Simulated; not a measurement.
# V_F in InF₃ by PBEsol and r²SCAN

An F vacancy (V_F) in InF₃ (R3̄c), in a supercell of 64 atoms, run with PBEsol and with r²SCAN, both on PBEsol geometries, the first with 2 × 2 × 2 k-points, the second with 1 × 1 × 1 k-points. Chemical potentials are those of the pure elements in each functional. For F this is the F-rich limit, where the defect costs the most; other conditions shift all charge states alike. Each panel has its own valence edge at zero. The table lists the levels that lie inside the gap in both.

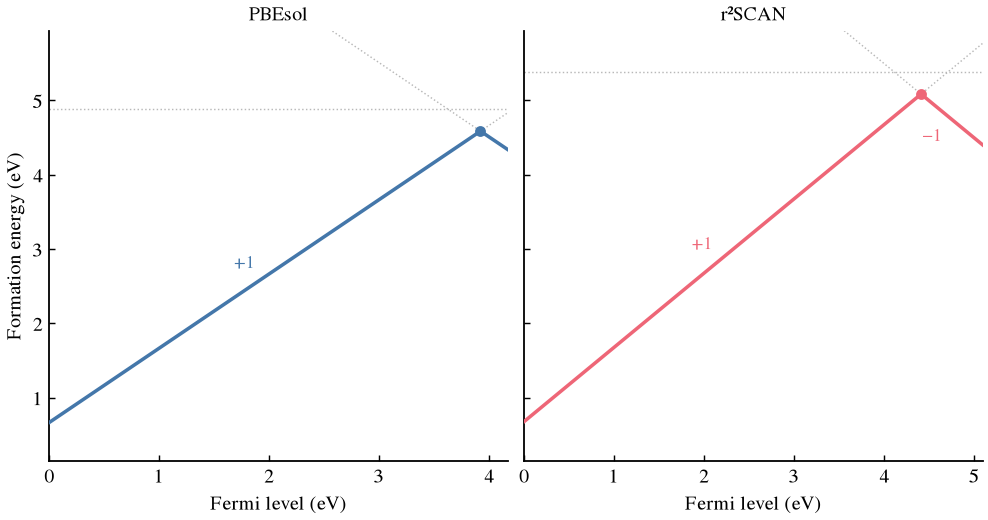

| level above the valence edge (eV) | PBEsol | r²SCAN |
| --- | --- | --- |
| ε(+1/−1) | 3.93 | 4.41 |
| gap | 4.17 | 5.10 |

The gap opens from 4.17 eV in PBEsol to 5.10 eV in r²SCAN. Through the gap the lowest state goes +1 → −1 in both. ε(+1/−1) moves up by 0.49 eV, counted from each one's valence edge. The k-points differ too, so differences of a tenth of an eV needn't come from the functional. Charge states from +1 to −1 were run. Dotted lines continue the other charge states.

Unless a measurement is named, the values are calculated.

Wall times in the study that this comes from, which may hold more runs than are used here, all on 4 threads of Arm Neoverse V1, shared host:

| run | level | formula | atoms | charge | k-mesh | cutoff | runs | wall time |
| --- | --- | --- | --- | --- | --- | --- | --- | --- |
| relaxation of atoms | PBEsol | In16F47 | 63 | -1 to +1 | 1×1×1 | 420 eV | 2 | 1.7 to 2.1 min each |
| relaxation of atoms | PBEsol, spin-polarised | In16F47 | 63 | 0 | 1×1×1 | 420 eV | 1 | 3.5 min |
| relaxation of atoms and bands | PBEsol | InF3 | 8 | 0 | 2×2×2 | 420 eV | 1 | 4.7 s |
| SCF, from a saved state | PBEsol | In16F47 | 63 | -1 to +1 | 2×2×2 | 420 eV | 2 | 95 s to 1.8 min each |
| SCF, from a saved state | PBEsol, spin-polarised | In16F47 | 63 | 0 | 2×2×2 | 420 eV | 2 | 4.1 to 4.3 min each |
| SCF and fields at the nuclei, from a saved state | PBEsol, spin-polarised | In16F47 | 63 | 0 | 2×2×2 | 420 eV | 1 | 4.3 min |
| SCF and bands | PBEsol | InF3 | 8 | 0 | 4×4×4 | 420 eV | 1 | 4.6 s |
| place-levels (post-processing) | PBEsol | In16F47 | 63 | 0 | – | – | 1 | 0.35 s |
| SCF | r2SCAN | In16F47 | 63 | -1 to +1 | 1×1×1 | 500 eV | 2 | 40 to 41 s each |
| SCF | r2SCAN, spin-polarised | In16F47 | 63 | 0 | 1×1×1 | 500 eV | 1 | 2 min |
| SCF and bands | r2SCAN | InF3 | 8 | 0 | 2×2×2 | 500 eV | 1 | 7.8 s |
| place-levels (post-processing) | r2SCAN | In16F47 | 63 | 0 | – | – | 1 | 0.2 s |

Each time is that of one step. Some steps read the files of earlier runs, which need not all be listed here.
